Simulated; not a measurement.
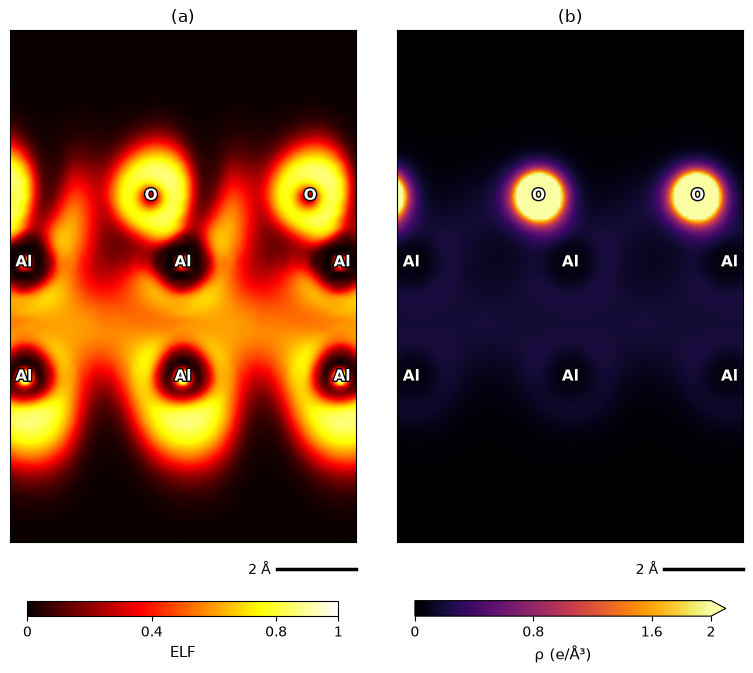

Figure 1: Al$_{4}$O (slab). (a) ELF; (b) valence electron density on the (100) plane of the calculation cell, a cut from vacuum to vacuum.

A point of a scan over the structure, not its minimum; not relaxed (largest force 1.6 eV/Å); PAW files of the earlier set (soft_1).

All numbers below come from DFT PBE, scalar-relativistic, plane waves, PAW.

Question: What do the fields say about this system?

Answer: The plane passes through Al and O nuclei.
Al–O (1.88 Å): the density is about 0.62 e/Å³ at the midpoint; the ELF peaks at about 0.85 in the valence shell of O, 0.7 Å from its nucleus, and is about 0.75 at the midpoint.
The density dies away to nearly zero in the vacuum.
The ELF also peaks beside O, away from the bonds: lone-pair regions.

Timing: a run of the PBE relaxation behind this (5 atoms in its input) needed 12 s (wall time) on one thread of AMD EPYC 9R45 (Zen 5), with a peak memory of 0.45 GiB. The host was shared with other jobs. The program was a development build.
